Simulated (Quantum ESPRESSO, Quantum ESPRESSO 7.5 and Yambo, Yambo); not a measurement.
# PbI2 (P-3m1): Bethe-Salpeter spectra with Yambo

Aim: follow the lowest exciton of PbI2 (P-3m1) as the mesh is refined.

Method: PBE and many-body steps on it, plane waves, in Quantum ESPRESSO 7.5 and Yambo 5.3.0.

### 1. Set-up

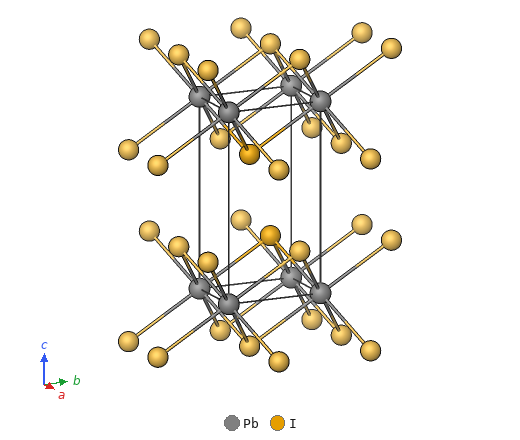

The starting structure, seen slightly off an axis (lead grey, iodine orange). Some periodic images of atoms are drawn too.

The cell and positions come from the Crystallography Open Database and are kept as given unless a step says otherwise. Spin-orbit coupling is left out unless a step names it.

### 2. Empty states on the mesh, 3×3×2 mesh, 220 bands

This step: Quantum ESPRESSO 7.5; DFT, PBE, plane waves, norm-conserving pseudopotentials.

The sums over transitions need many empty states on a uniform mesh; this step solves for them.

pw.in reads:

```
&control
  calculation = 'nscf'
  prefix = 'x'
  outdir = 'o'
  pseudo_dir = 'pseudo'
/
&system
  ibrav = 0
  nat = 3
  ntyp = 2
  ecutwfc = 76.0
  nbnd = 220
  force_symmorphic = .true.
/
&electrons
  conv_thr = 1e-9
  electron_maxstep = 80
  diago_full_acc = .true.
  diago_thr_init = 5e-6
/
ATOMIC_SPECIES
  Pb 207.2 Pb.upf
  I 126.9 I.upf
CELL_PARAMETERS angstrom
  4.5550000000 0.0000000000 0.0000000000
  -2.2775000000 3.9447457142 0.0000000000
  0.0000000000 0.0000000000 6.9770000000
ATOMIC_POSITIONS crystal
  Pb 0.0000000000 0.0000000000 0.0000000000
  I 0.3333333333 0.6666666667 0.2650000000
  I 0.6666666667 0.3333333333 0.7350000000
K_POINTS automatic
  3 3 2 0 0 0
```

Launch:

```sh
> OMP_NUM_THREADS=1 mpirun -n 4 pw.x -nk 4 -in pw.in > pw.out
```

What it wrote:

```text
Program PWSCF v.7.5 starts

     This program is part of the open-source Quantum ESPRESSO suite
     for quantum simulation of materials; please cite
         "P. Giannozzi et al., J. Phys.:Condens. Matter 21 395502 (2009);
         "P. Giannozzi et al., J. Phys.:Condens. Matter 29 465901 (2017);
         "P. Giannozzi et al., J. Chem. Phys. 152 154105 (2020);
     in publications or presentations arising from this work. More details at

     Atomic positions and unit cell read from directory:
     o/x.save/

     Message from routine setup:
[...]
29.2808  29.4174  29.4352  29.9877  30.5339  30.7154  30.8753  31.9402
     [... 16 further rows ...]
    71.6151  71.6976  71.8614  72.1528  72.6627  72.7501  72.8052  72.9592
    73.4073  73.6173  74.0528  74.2945

          k = 0.0000 0.3849-0.3264 (  9472 PWs)   bands (ev):

     [... further k-points ...]

     highest occupied, lowest unoccupied level (ev):     6.5136    8.7378

     XML data file, pseudopotentials, collected wavefunctions

=------------------------------------------------------------------------------=
   JOB DONE.
=------------------------------------------------------------------------------=
```

The job ended after 50 s (4 MPI ranks of Arm Neoverse V2, shared host; peak memory 0.95 GiB).

Numbers from this step:

```yaml
gap: 2.224 eV
k_of_the_valence_top: 0, 0, -0.5
k_of_the_conduction_bottom: 0, 0, -0.5
least_direct_gap: 2.224 eV
k_points_computed: 6
lowest_point_of_the_top_converged_band_above_the_valence_top: 67.0337 eV
```

On this mesh the gap is 2.224 eV.

The density comes from a self-consistent run that is not shown.

### 3. Conversion and set-up

This step: Yambo 5.3.0; conversion and set-up on PBE, plane waves, norm-conserving pseudopotentials.

The states are converted to the many-body program's format and the q mesh is built.

Launch:

```sh
> (cd o/x.save; p2y > p2y.log; mv SAVE ../..); yambo > setup.log
```

What it wrote:

```text
 Yambo, version 5.3.0

 [02] CORE Variables Setup
 =========================

  [02.01] Unit cells
  ==================

  Cell kind             :  HCP
  Atoms in the cell     :  Pb  I
  number of Pb atoms    :  1
  number of I  atoms    :  2

  List of atomic masses
  Mass of Pb    :  207.2000
  Mass of I     :  126.9000

  List of atomic coordinates    : [cc]
  Pb1       :  0.000000  0.000000  0.000000  order 1
  I1       : -0.43039E-09   4.9697       3.4939      order 2
  I2       :  4.303851  2.484830  9.690695  order 3

[...]
IBZ Q-points                                      :   6
 BZ  Q-points                                      :  18

 K/Q-points units:
 rlu = crystal or reduced units; cc = cartesian coordinates; iku = interal k-units

 Q [1]          [rlu]:  0.000000  0.000000  0.000000
 Q [2]          [rlu]:  0.000000  0.000000 -0.500000
 Q [3]          [rlu]:  0.30842E-17  0.33333       0.0000
 Q [4]          [rlu]:  0.30842E-17  0.33333     -0.50000
 Q [5]          [rlu]:  0.333333  0.333333  0.000000
 Q [6]          [rlu]:  0.333333  0.333333 -0.500000

  [03.01] X indexes
  =================

   [03.01.01] Sigma indexes
   ========================

 [06] Game Over & Game summary
```

### 4. Screening and self-energy, 3×3×2 mesh, 220 bands, screening to 129.3 eV

G0W0 replaces the xc potential by the self-energy, built once from these orbitals. Only a window of levels is corrected, while the sums run over the empty bands that the input names.

This step: G0W0 on PBE, plane waves, norm-conserving pseudopotentials.

gw1.in reads:

```
HF_and_locXC
gw0
dyson
ppa
em1d
rim_cut
RandQpts= 1000000
RandGvec= 1 RL
EXXRLvcs= 76 Ry
VXCRLvcs= 304 Ry
Chimod= "HARTREE"
% BndsRnXp
 1 | 220 |
%
NGsBlkXp= 9.5 Ry
% LongDrXp
 1 | 1 | 1 |
%
% GbndRnge
 1 | 220 |
%
DysSolver= "n"
ExtendOut
PPAPntXp= 27.21138 eV
% QPkrange
 2 | 2 | 35 | 38 |
 1 | 1 | 35 | 38 |
%
```

Launch:

```sh
> OMP_NUM_THREADS=1 mpirun -n 4 yambo -F gw1.in -J gw1 -C gw1 > gw1.log
```

What it wrote:

```text
 Yambo, version 5.3.0

 [02] CORE Variables Setup
 =========================

  [... cell, symmetries and grids as in the set-up ...]

  [02.05] Energies & Occupations
  ==============================

  [X] === General ===
  [X] Electronic Temperature                        :  0.000000  0.000000 [eV K]
  [X] Bosonic    Temperature                        :  0.000000  0.000000 [eV K]
  [X] Finite Temperature mode                       : no
  [X] El. density                                   :  0.57432E+24 [cm-3]
[...]
Sx RL components                                 :   9487

   QP @ state[ 1 ] K range                          :  1  2
   QP @ state[ 1 ] b range                          :   35   38
   GF energies kind                                 : Perdew, Burke & Ernzerhof(X)+Perdew, Burke & Ernzerhof(C)
   GF WF`s kind                                     : Perdew, Burke & Ernzerhof(X)+Perdew, Burke & Ernzerhof(C)
   Xs energies kind                                 : Perdew, Burke & Ernzerhof(X)+Perdew, Burke & Ernzerhof(C)
   Xs WF`s kind                                     : Perdew, Burke & Ernzerhof(X)+Perdew, Burke & Ernzerhof(C)

 [11] Game Over & Game summary
```

This step gave:

```yaml
g0w0_gap_on_the_points_computed: 3.052 eV
starting_gap_on_the_mesh: 2.224 eV
k_of_the_valence_top: 0, 0, -0.5
k_of_the_conduction_bottom: 0, 0, -0.5
least_direct_g0w0_gap_on_the_computed_points: 3.052 eV
```

The gap on the mesh goes from 2.22 eV to 3.05 eV, a correction of +0.83 eV.

The gap opens by 0.828 eV; the next steps shift the empty bands rigidly by 0.828 eV. The exciton steps add spin-orbit coupling, which this shift does not hold.

### 5. Empty states on the mesh, 3×3×2 mesh, 114 bands

This step: Quantum ESPRESSO 7.5; DFT, PBE with spin-orbit coupling, plane waves, norm-conserving pseudopotentials.

Changes to pw.in since step 2:

```diff
@@ -11,4 +11,6 @@
   ecutwfc = 76.0
-  nbnd = 220
+  nbnd = 114
   force_symmorphic = .true.
+  noncolin = .true.
+  lspinorb = .true.
 /
```

Launch:

```sh
> OMP_NUM_THREADS=1 mpirun -n 4 pw.x -nk 4 -in pw.in > pw.out
```

What it wrote:

```text
[banner, memory and clock lines left out]
Program PWSCF v.7.5 starts

     Atomic positions and unit cell read from directory:
     o/x.save/

     Message from routine setup:
     using ibrav=0 with symmetry is DISCOURAGED, use correct ibrav instead

     G-vector sticks info

     bravais-lattice index     =            0
     lattice parameter (alat)  =       8.6077  a.u.
     unit-cell volume          =     846.0046 (a.u.)^3
     number of atoms/cell      =            3
     number of atomic types    =            2
     number of electrons       =        56.00
[...]
[... 3 further rows ...]
[...]
27.7598  27.7600

          k = 0.0000 0.3849 0.0000 (  9457 PWs)   bands (ev):

  -132.4509-132.4509 -90.8872 -90.8872 -68.5580 -68.5580 -68.5568 -68.5568
[...]
15.8927  15.8927  16.1250  16.1250  16.8595  16.8595  17.8608  17.8608
     [... 3 further rows ...]
    24.6833  24.6833  25.2152  25.2152  25.5508  25.5508  25.8476  25.8476
    26.1837  26.1837

          k = 0.0000 0.3849-0.3264 (  9472 PWs)   bands (ev):

     [... further k-points ...]

     highest occupied, lowest unoccupied level (ev):     6.1244    7.5602

     XML data file, pseudopotentials, collected wavefunctions
```

Elapsed: 34 s, on 4 MPI ranks; peak memory 1 GiB.

This step gave:

| Quantity | Value |
| --- | --- |
| gap | 1.436 eV |
| k of the valence top | 0, 0, -0.5 |
| k of the conduction bottom | 0, 0, -0.5 |
| least direct gap | 1.436 eV |
| k points computed | 6 |
| lowest point of the top converged band, above the valence top | 18.98 eV |

On this mesh the gap is 1.436 eV.

The density comes from a self-consistent run that is not shown, made with spin-orbit coupling and fully relativistic files.

### 6. Conversion and set-up

This step: Yambo 5.3.0; conversion and set-up on PBE with spin-orbit coupling, plane waves, norm-conserving pseudopotentials.

Launch:

```sh
> (cd o/x.save; p2y > p2y.log; mv SAVE ../..); yambo > setup.log
```

What it wrote:

```text
 Yambo, version 5.3.0

 [02] CORE Variables Setup
 =========================

  [02.01] Unit cells
  ==================

  Cell kind             :  HCP
  Atoms in the cell     :  Pb  I
  number of Pb atoms    :  1
  number of I  atoms    :  2

  List of atomic masses
  Mass of Pb    :  207.2000
  Mass of I     :  126.9000

  List of atomic coordinates    : [cc]
  Pb1       :  0.000000  0.000000  0.000000  order 1
  I1       : -0.43039E-09   4.9697       3.4939      order 2
  I2       :  4.303851  2.484830  9.690695  order 3

[...]
IBZ Q-points                                      :   6
 BZ  Q-points                                      :  18

 K/Q-points units:
 rlu = crystal or reduced units; cc = cartesian coordinates; iku = interal k-units

 Q [1]          [rlu]:  0.000000  0.000000  0.000000
 Q [2]          [rlu]:  0.000000  0.000000 -0.500000
 Q [3]          [rlu]:  0.30842E-17  0.33333       0.0000
 Q [4]          [rlu]:  0.30842E-17  0.33333     -0.50000
 Q [5]          [rlu]:  0.333333  0.333333  0.000000
 Q [6]          [rlu]:  0.333333  0.333333 -0.500000

  [03.01] X indexes
  =================

   [03.01.01] Sigma indexes
   ========================

 [06] Game Over & Game summary
```

(Continued in part 2 of 4.)

[Paths, hosts, dates, memory and timing lines, banners, echoed tables and standing remarks are left out of the program output.]

[Logs are printed without paths, hosts, clocks, repeated set-up lines and the standing remarks that a program may print on its own settings, such as how far it seeks lower states.]

[Runs of the session that timed out or met a known fault of the program may be left out.]

[Hosts, paths, dates, database ids (printed as entryN), source tags and the programs' standing remarks are cut or masked in the printed files.]
